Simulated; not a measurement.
## MnS: which magnetic order is lowest

Aim: find out whether MnS carries moments, and which collinear order costs least.

Program: an electronic-structure code. Level of theory: PBEsol with U = 4 eV on Mn d; plane-wave spin-polarised DFT, collinear, default PAW files, self-consistent single point. Results are calculated unless marked as measured.

The database entry behind the starting cell differs from later determinations by our own check (an axis about 0.2 % short against later determinations), so it need not match the best structure at ambient conditions.

**1. The structure**

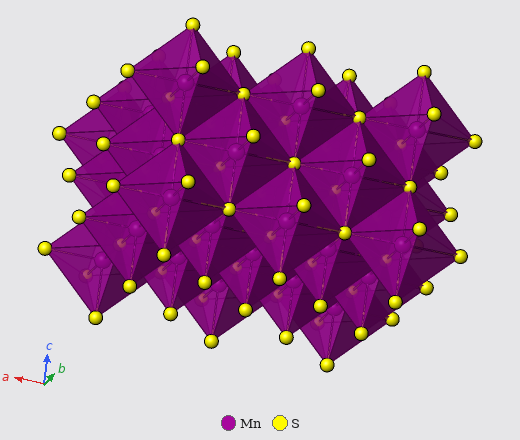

The starting structure, seen from a free direction (manganese purple, sulfur yellow). 2×2×1 cells are drawn. This picture shows the conventional cell, with its axes. Some periodic images of atoms are drawn too.

**2. Run 1 (ferro +)**

The first start has every moment pointing the same way.

input.yaml

```yaml
crystal:
  lattice:
    - [0.0, 2.6045, 2.6045]
    - [2.6045, 0.0, 2.6045]
    - [2.6045, 2.6045, 0.0]
  atoms:
    - { symbol: Mn, position: [0.0, 0.0, 0.0], spin: 4.5 }
    - { symbol: S, position: [0.5, 0.5, 0.5] }
magnetization:
  spin_polarized: true
kpoints:
  mp_grid: { grid: [10, 10, 10] }
hamiltonian:
  xc: pbesol
  hubbard: { sites: [{ species: Mn, l: d, u_eff: 4.0 }] }
scf:
  occupations: { method: fermi_dirac, width: 0.1 }
checkpoint:
  write: ground.run
  compress: false
  write_wavefunctions: false
  write_every: 100000
```

Started as:

```sh
$ dft run input.yaml --threads 4 --pin off --max-ram 8192MiB --backend cpu --events-out ev --progress --plain --runs-dir out
```

Numbers of over 12 decimals in the logs are rounded to 6 here.

Output:

```text
Mn: projections on atomic orbitals take those of the free atom [Ne] 3s2 3p6 3d5 4s2, of charge +0.00 (hamiltonian.pseudopotentials.projection_atoms); the dataset's partial waves leave at most 9.0e-7 of an orbital's norm unspanned inside its sphere
S: projections on atomic orbitals take those of the free atom [Ne] 3s2 3p4, of charge +0.00 (hamiltonian.pseudopotentials.projection_atoms); the dataset's partial waves leave at most 1.6e-7 of an orbital's norm unspanned inside its sphere
Engine: dft, aarch64-unknown-linux-gnu
Pseudopotentials: kind: paw
Pseudopotential: Mn, paw, valence charge 15, recommended cutoff 420 eV (normal), Mn.paw
Pseudopotential: S, paw, valence charge 6, recommended cutoff 420 eV (normal), S.paw
Functional definition: PBEsol
  exchange = pbesol_x
  correlation = pbesol_c
Crystal: 2 atoms, lattice volume = 35.335 Å³
Basis set: ecut = 420 eV, 701 PW (Γ)
Bands: 17, of which v1, the nominal top of the filled ones, is band 11 counted from 1 (10 counted from 0)
Symmetry: 48 space group operations
Space group: Fm-3m (ITA 225), of the structure as read, at distance tolerance 3.3e-5 Å
Magnetic group: BNS 225.116 (UNI 1618), of the structure as read, at distance tolerance 3.3e-5 Å
k-points: 47 of 1000
Non-local potential: Mn, projectors of the file, l = 0: 3, l = 1: 2, l = 2: 3, l = 3: 1
Non-local potential: S, projectors of the file, l = 0: 2, l = 1: 2, l = 2: 2
PAW form: soft (Blöchl's): semilocal exchange-correlation on the pseudo side does not see the compensation charge
PAW frozen core: Mn, regenerated for the run's functional, and the local potential with it (the file was generated under x = pbe(κ = 0.804, μ = 0.219515), c = pbe(β = 0.066725))
PAW frozen core: S, regenerated for the run's functional, and the local potential with it (the file was generated under x = pbe(κ = 0.804, μ = 0.219515), c = pbe(β = 0.066725))
PAW one-centre angular grid: Mn, 590 points (default); XC on 64 Gauss nodes
PAW one-centre angular grid: S, 110 points (default); XC on 64 Gauss nodes
Initial density: superposition of atomic densities (chi_scale 0.1, normalization cell, long waves kept (reshape's long-wave potential 0.00 eV rms))
Starting moments: Σ|m| = 4.5 μB on 1 of 2 sites
Initial wavefunctions: pseudopotential atomic-orbital guess
Functional: x = pbesol(κ = 0.804, μ = 0.123457), c = pbesol(β = 0.046)
SCF iter   1: F=—  HF=-4753.596833 eV  |F-HF|=—  |Δ(HF+E_count)|=         —  Δρ=5.91e-2 (↑5.91e-2 ↓2.71e-2)  dr2=1.66e0  dr2_m=2.04e-1  M=4.963 μB ∫|m|=4.963 μB  β_m=1.00  ethr=3.10e-3  ⟨swp⟩=4.3  Hψ=7423  notcnv=0
preconditioner: auto → Kerker (q_TF=auto, 2.502 Å⁻¹)  [metal: Δε(μ)=0.162 eV  Ē_g=10.621 eV  σ=0.100 eV  W_gap=0.38  n_scr=14 (ndim 8)  ℏωp=22.5 eV  f_vac=0.000  D(μ)=0.27/eV (n_scr^D=0)]
spin=Collinear: Kerker preconditioning applied to the charge; magnetization (m = ρ↑ − ρ↓) channel mixes plain (no charge-response kernel on spin).
SCF iter   2: F=—  HF=-4753.504124 eV  |F-HF|=—  |Δ(HF+E_count)|=   9.27e-2  Δρ=2.31e-2 (↑2.31e-2 ↓1.26e-2)  dr2=3.62e-1  dr2_m=1.64e-2  M=4.997 μB ∫|m|=4.997 μB  β_m=1.00  ethr=3.10e-3  ⟨swp⟩=2.0  Hψ=3269  notcnv=0  defer=9
preconditioner: auto → none  [insulator: Δε(μ)=0.479 eV  Ē_g=10.766 eV  σ=0.100 eV  W_gap=0.78  n_scr=14 (ndim 8)  ℏωp=22.5 eV  f_vac=0.000  D(μ)=0.03/eV (n_scr^D=0)  ε∞_Penn≈5.4]
SCF iter   3: F=—  HF=-4753.532135 eV  |F-HF|=—  |Δ(HF+E_count)|=   2.80e-2  Δρ=6.85e-3 (↑6.85e-3 ↓5.20e-3)  dr2=3.33e-2  dr2_m=1.95e-3  M=4.999 μB ∫|m|=4.999 μB  β_m=1.00  ethr=1.72e-3  ⟨swp⟩=2.2  Hψ=2566  notcnv=0  defer=9
SCF iter   4: F=—  HF=-4753.590577 eV  |F-HF|=—  |Δ(HF+E_count)|=   5.84e-2  Δρ=3.68e-3 (↑3.68e-3 ↓2.02e-3)  dr2=3.66e-3  dr2_m=5.42e-4  M=4.999 μB ∫|m|=4.999 μB  β_m=1.00  ethr=1.59e-4  ⟨swp⟩=2.2  Hψ=3002  notcnv=0  defer=9
SCF iter   5: F=—  HF=-4753.622569 eV  |F-HF|=—  |Δ(HF+E_count)|=   3.20e-2  Δρ=7.49e-4 (↑4.37e-4 ↓7.49e-4)  dr2=1.23e-4  dr2_m=8.61e-5  M=4.999 μB ∫|m|=4.999 μB  β_m=0.30  ethr=1.74e-5  ⟨swp⟩=2.0  Hψ=3101  notcnv=0  defer=9
Mixer restart at iter 5: flushing history
spin-set hold released at iteration 5 (site moments contracting): the magnetisation degrees of freedom join the quasi-Newton model from the next iteration; the mixer history was flushed
SCF iter   6: F=—  HF=-4753.635126 eV  |F-HF|=—  |Δ(HF+E_count)|=   1.26e-2  Δρ=5.49e-4 (↑3.12e-4 ↓5.49e-4)  dr2=6.79e-5  dr2_m=4.35e-5  M=4.999 μB ∫|m|=4.999 μB  β_m=0.65  ethr=5.85e-7  ⟨swp⟩=2.3  Hψ=1854  notcnv=0  defer=9
SCF iter   7: F=—  HF=-4753.647334 eV  |F-HF|=—  |Δ(HF+E_count)|=   1.22e-2  Δρ=8.47e-5 (↑8.47e-5 ↓5.75e-5)  dr2=1.66e-6  dr2_m=1.31e-6  M=5.000 μB ∫|m|=5.000 μB  β_m=0.65  ethr=3.23e-7  ⟨swp⟩=2.0  Hψ=2601  notcnv=0  defer=8
SCF iter   8: F=—  HF=-4753.647335 eV  |F-HF|=—  |Δ(HF+E_count)|=   9.16e-7  Δρ=6.68e-5 (↑6.68e-5 ↓4.44e-5)  dr2=2.21e-6  dr2_m=3.64e-7  M=5.000 μB ∫|m|=5.000 μB  β_m=0.55  ethr=7.89e-9  ⟨swp⟩=2.0  Hψ=2571  notcnv=0  defer=8
SCF iter   9: F=—  HF=-4753.647334 eV  |F-HF|=—  |Δ(HF+E_count)|=   4.62e-7  Δρ=2.32e-5 (↑2.32e-5 ↓1.68e-5)  dr2=1.21e-7  dr2_m=8.70e-8  M=5.000 μB ∫|m|=5.000 μB  β_m=0.72  ethr=7.89e-9  ⟨swp⟩=2.0  Hψ=2290  notcnv=0  defer=8
SCF iter  10: F=-4753.647334 eV  HF=-4753.647334 eV  |F-HF|=3.16e-8  |Δ(HF+E_count)|=   6.83e-8  Δρ=9.91e-6 (↑4.62e-6 ↓9.91e-6)  dr2=5.37e-8  dr2_m=1.09e-8  M=5.000 μB ∫|m|=5.000 μB  ethr=4.76e-10  ⟨swp⟩=2.2  Hψ=2980  notcnv=0
SCF 1 converged in 10 iterations: F = -4753.647334 eV  dr2 = 5.37e-8
  greatest PAW one-centre occupation: 1.003 electrons in one spin orbital (limit 2), on the Mn atom at site 0 (counted from 0), in its partial waves of l = 1
SCF converged after 10 iterations
Magnetization: 4.9996 μB (12.9998 up, 8.0002 down)
Absolute magnetization: 4.9996 μB (∫|ρ↑−ρ↓|, with the PAW one-centre terms)
Spin contamination: 0.0112 ħ² per cell (⟨S²⟩ above its minimum at these occupations)
Per-site moments (μB) at R_I (Å): [(4.491323, 1.074356), (0.113434, 1.074356)]
Free energy (F): -4753.647334 eV
Harris-Foulkes:  -4753.647334 eV  (|F-HF|=3.16e-8)
Internal energy: -4753.646897 eV  (E = F + TS)
E sigma→0 (E₀):  -4753.647116 eV
Entropy (-TS):   -0.000437 eV (-0.218 meV/atom)
Fermi energy:    10.570878 eV
--- Per-component energies (eV) ---
  E_band       = -310.707468
  E_kinetic    = 404.825460
  E_local      = -2451.376756  (includes V_loc(G=0)·N_el)
  E_nonlocal   = 283.202272
  E_hartree    = 1001.578126
  E_xc         = -206.124890
  E_vxc        = -228.635802  (∫ρ·V_xc dr)
  E_hubbard    = 0.562271  (on-site DFT+U / exact-exchange correction)
  E_vhub       = -9.386754  (the Hubbard potential's part of the band-sum identity)
  E_paw        = -1861.430795  (= ΣΔE_a)
  E_vpaw       = -312.499372  (= ΣTr[D̂ρ^β])
  E_aug_tail   = -0.000008  (compensation charges beyond the density's cutoff)
  E_ewald      = -1925.114175
  E_core_change = 0.231600  (= ΣΔE_core)
  E_smearing   = -0.000437  (= −TS)
  E_closure    = -0.000000  (closes the sum)
  Σ components = -4753.647334   (vs F -4753.647334, Δ=0.00e0)
Occupation matrices written to <dir>
```

It took 2.5 s on 4 threads of Arm Neoverse N1, shared host; peak memory 0.34 GiB; 7.9 s of CPU time.

The column dr2 measures how far the density is from self-consistency, as an energy; F and HF (Harris–Foulkes) agree once it is small.

Site moment by atom:

| atom | site moment (μB) |
| --- | --- |
| Mn1 | 4.49 |
| S2 | 0.11 |

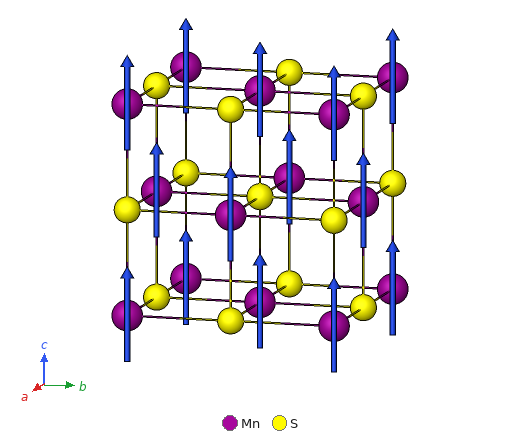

Site moment as arrows, the longest 4.49 μB. Up and down stand for the sign. Arrows give size and sign along the axis of quantisation, drawn up and down the page. Some periodic images of atoms are drawn too.

The run ends ferromagnetic, with moments up to 4.49 μB.

**3. Run 2 (antiferro q=(0,1/2,1/2) +−)**

Wavevectors q are in fractions of the reciprocal vectors of the first cell as typed.

Now an order with opposed moments, at the same cutoff and smearing.

This order needs a doubled cell of 4 atoms.

input.yaml, the sections that differ from step 2:

```yaml
crystal:
  lattice:
    - [0.0, 2.6045, 2.6045]
    - [5.209, 0.0, 5.209]
    - [5.209, 2.6045, 2.6045]
  atoms:
    - { symbol: Mn, position: [0.0, 0.0, 0.0], spin: 4.5 }
    - { symbol: Mn, position: [0.0, 0.5, 0.0], spin: -4.5 }
    - { symbol: S, position: [0.5, 0.0, 0.5] }
    - { symbol: S, position: [0.5, 0.5, 0.5] }
kpoints:
  mp_grid: { grid: [10, 5, 10] }
# magnetization, hamiltonian, scf, checkpoint: as in step 2
```

Output:

```text
[...]
Crystal: 4 atoms, lattice volume = 70.670 Å³
Basis set: ecut = 420 eV, 1393 PW (Γ)
Bands: 31, of which v1, the nominal top of the filled ones, is band 21 counted from 1 (20 counted from 0)
Symmetry: 16 space group operations
[...]
k-points: 63 of 500
[...]
Starting moments: Σ|m| = 9 μB on 2 of 4 sites
Starting magnetic order: antiferromagnet; a translation exchanges its spin sublattices: spin-degenerate at every k-point
[...]
SCF iter   1: F=—  HF=-9507.256400 eV  |F-HF|=—  |Δ(HF+E_count)|=         —  Δρ=4.57e-2 (↑4.57e-2 ↓4.57e-2)  dr2=3.41e0  dr2_m=3.72e-1  M=0.000 μB ∫|m|=9.454 μB  β_m=1.00  ethr=3.10e-3  ⟨swp⟩=4.2  Hψ=7265  notcnv=0
[...]
spin=Collinear: Resta preconditioning applied to the charge; magnetization (m = ρ↑ − ρ↓) channel mixes plain (no charge-response kernel on spin).
SCF iter   2: F=—  HF=-9507.004428 eV  |F-HF|=—  |Δ(HF+E_count)|=   2.52e-1  Δρ=1.68e-2 (↑1.68e-2 ↓1.68e-2)  dr2=5.56e-1  dr2_m=3.25e-2  M=0.000 μB ∫|m|=9.607 μB  β_m=1.00  ethr=3.10e-3  ⟨swp⟩=2.3  Hψ=3746  notcnv=0  defer=60
[...]
SCF iter  11: F=-9507.329326 eV  HF=-9507.329326 eV  |F-HF|=6.89e-9  |Δ(HF+E_count)|=   6.47e-8  Δρ=2.16e-6 (↑2.16e-6 ↓2.16e-6)  dr2=1.19e-8  dr2_m=6.90e-11  M=0.000 μB ∫|m|=9.699 μB  ethr=2.38e-10  ⟨swp⟩=2.9  Hψ=3808  notcnv=0
SCF 1 converged in 11 iterations: F = -9507.329326 eV  dr2 = 1.19e-8
[...]
SCF converged after 11 iterations
Magnetization: 0.0000 μB (21.0000 up, 21.0000 down)
Absolute magnetization: 9.6989 μB (∫|ρ↑−ρ↓|, with the PAW one-centre terms)
[...]
Per-site moments (μB) at R_I (Å): [(4.468013, 1.074356), (-4.468013, 1.074356), (-0.036428, 1.074356), (0.036428, 1.074356)]
Free energy (F): -9507.329326 eV
[...]
Internal energy: -9507.328946 eV  (E = F + TS)
E sigma→0 (E₀):  -9507.329136 eV
Entropy (-TS):   -0.000380 eV (-0.095 meV/atom)
Fermi energy:    10.579669 eV
[...]
Occupation matrices written to <dir>
```

The job ended after 6.2 s (4 threads; peak memory 0.56 GiB; 22 s of CPU time).

Site moment by atom:

| atom | site moment (μB) |
| --- | --- |
| Mn1 | 4.47 |
| Mn2 | -4.47 |
| S3 | -0.04 |
| S4 | 0.04 |

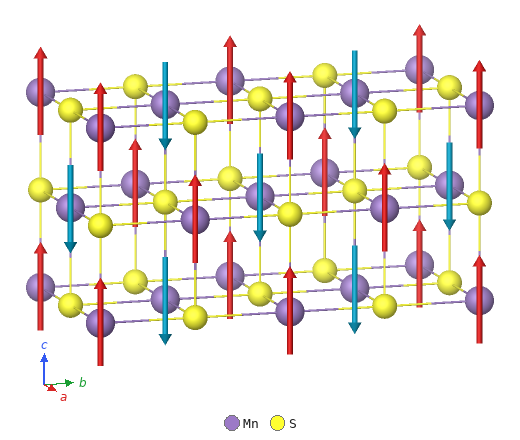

Site moment as arrows, the longest 4.47 μB. Up and down stand for the sign. Arrows give size and sign along the axis of quantisation, drawn up and down the page. The two directions have two colours. 1×2×1 conventional cells are drawn. Some periodic images of atoms are drawn too.

The run ends antiferromagnetic, with moments up to 4.47 μB, 8.66 meV an atom below the first run in free energy.

**4. Start 3: antiferro q=(0,0,1/2) +−**

The density is converged from the given moments; the state reached depends on that start.

The cell is doubled to 4 atoms to hold this order.

This run holds the same structure in another cell (b 7.367 → 3.683 Å, c 6.380 → 7.367 Å, α 30.0 → 60.0°, β 54.7 → 60.0°).

input.yaml, the sections that differ from step 3:

```yaml
crystal:
  lattice:
    - [0.0, 2.6045, 2.6045]
    - [2.6045, 0.0, 2.6045]
    - [5.209, 5.209, 0.0]
  atoms:
    - { symbol: Mn, position: [0.0, 0.0, 0.0], spin: 4.5 }
    - { symbol: Mn, position: [0.0, 0.0, 0.5], spin: -4.5 }
    - { symbol: S, position: [0.5, 0.5, 0.25] }
    - { symbol: S, position: [0.5, 0.5, 0.75] }
kpoints:
  mp_grid: { grid: [10, 10, 5] }
# magnetization, hamiltonian, scf, checkpoint: as in step 3
```

Output:

```text
[...]
Crystal: 4 atoms, lattice volume = 70.670 Å³
Basis set: ecut = 420 eV, 1401 PW (Γ)
Bands: 31, of which v1, the nominal top of the filled ones, is band 21 counted from 1 (20 counted from 0)
Symmetry: 12 space group operations
[...]
k-points: 58 of 500
[...]
Starting moments: Σ|m| = 9 μB on 2 of 4 sites
[...]
Per-site moments (μB) at R_I (Å): [(4.407805, 1.074356), (-4.407805, 1.074356), (2.066665486063473e-16, 1.074356), (-2.1322735957768233e-16, 1.074356)]
Free energy (F): -9507.400890 eV
[...]
Internal energy: -9507.400889 eV  (E = F + TS)
E sigma→0 (E₀):  -9507.400890 eV
Entropy (-TS):   -0.000002 eV (-0.000 meV/atom)
Fermi energy:    10.521610 eV
[...]
Occupation matrices written to <dir>
[key lines of the parts left out:]
SCF converged after 11 iterations
Magnetization: 0.0000 μB (21.0000 up, 21.0000 down)
```

Elapsed: 6.1 s, on 4 threads; peak memory 0.54 GiB; 21 s of CPU time.

Site moment by atom:

| atom | site moment (μB) |
| --- | --- |
| Mn1 | 4.41 |
| Mn2 | -4.41 |
| S3 | 0.00 |
| S4 | 0.00 |

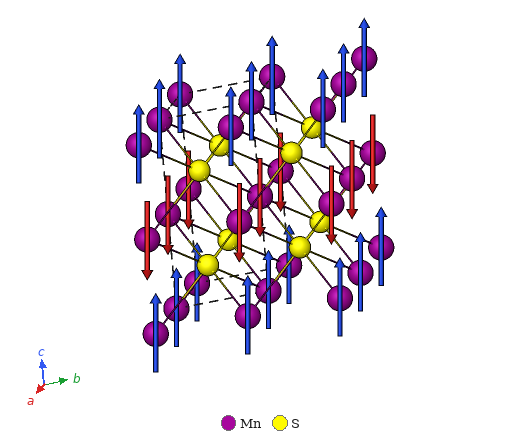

Site moment as arrows, the longest 4.41 μB. Up and down stand for the sign. Arrows give size and sign along the axis of quantisation, drawn up and down the page. The two directions have two colours. Bonds to atoms that aren't drawn are left out. 2×2×1 cells are drawn. Some periodic images of atoms are drawn too.

The run ends antiferromagnetic, with moments up to 4.41 μB, 26.6 meV an atom below the first run in free energy.

**5. Energies of the orders**

Lowest of the starts tried; no proof of the ground state. Ranking, by row:

| typed order | final state | order kept | energy over the lowest (meV an atom) | energy (meV a magnetic atom) | largest moment (μB) | net moment (μB a cell) | atoms |
| --- | --- | --- | --- | --- | --- | --- | --- |
| antiferro q=(0,0,1/2) +- | antiferromagnetic | yes | 0 | 0 | 4.408 | 0 | 4 |
| antiferro q=(0,1/2,1/2) +- | antiferromagnetic | yes | 17.89 | 35.78 | 4.468 | 0 | 4 |
| ferro + | ferromagnetic | yes | 26.55 | 53.11 | 4.491 | 5 | 2 |

**6. Against a Heisenberg model**

Couplings from a run on the lowest state (constrained moments), the nearest shells, then any above a tenth of the largest J:

| pair | distance (Å) | mean J (meV) | range within the shell (meV) |
| --- | --- | --- | --- |
| Mn–Mn | 3.68 | -0.644 | 0.040 |
| Mn–Mn | 5.21 | -2.18 | 0 |
| Mn–Mn | 6.38 | -0.104 | 0.024 |
| Mn–Mn | 7.37 | -0.230 | 0.013 |
| Mn–Mn | 8.24 | -0.0946 | 0 |
| Mn–Mn | 9.02 | -0.0226 | 0 |
| Mn–Mn | 9.75 | 9.0e-4 | 0 |
| Mn–Mn | 10.42 | 0.0198 | 0 |

With E = −Σ J e·e over ordered pairs, summed pair by pair out to 11.05 Å, the orders cost (meV a magnetic atom):

| typed order | self-consistent | from the couplings |
| --- | --- | --- |
| antiferro q=(0,0,1/2) +- | 0.0 | 0.0 |
| antiferro q=(0,1/2,1/2) +- | 35.8 | 22.4 |
| ferro + | 53.1 | 39.2 |

**7. Outcome**

```
lowest state found                : antiferromagnetic (typed antiferro q=(0,0,1/2) +−)
largest site moment in that state : 4.41 μB
net moment a cell in that state   : 0 μB
next state                        : antiferromagnetic, 35.8 meV a magnetic atom higher
```

**Reading.** Of the runs that finished, the antiferromagnetic state from the start «antiferro q=(0,0,1/2) +−» lies lowest, with moments up to 4.41 μB, 36 meV a magnetic atom below the next, another antiferromagnetic state. The moments on Mn change by no more than 2 % between the orders, so they keep their size. The couplings rank the orders as the self-consistent runs do; the largest miss is 13.9 meV, on an order at 53.1 meV.

Caveats: Only 3 distinct end states were reached, which is no proof of the ground state: further patterns and wavevectors are not in the ranking. The cell is a database entry; whether it is the phase that this substance takes at low temperature was not checked, so the results belong to this structure alone.

[Logs and program files are shortened in this print: banners, set-up blocks, solver, clock and traceback lines can be left out without a mark of their own.]

[Logs are printed without paths, hosts, clocks, repeated set-up lines and the standing remarks that a program may print on its own settings, such as how far it seeks lower states.]

[Hosts, paths, dates, database ids (printed as entryN), source tags and the programs' standing remarks are cut or masked in the printed files.]

[Where a cell is said to come from a database of computed structures, the database is the Materials Project.]
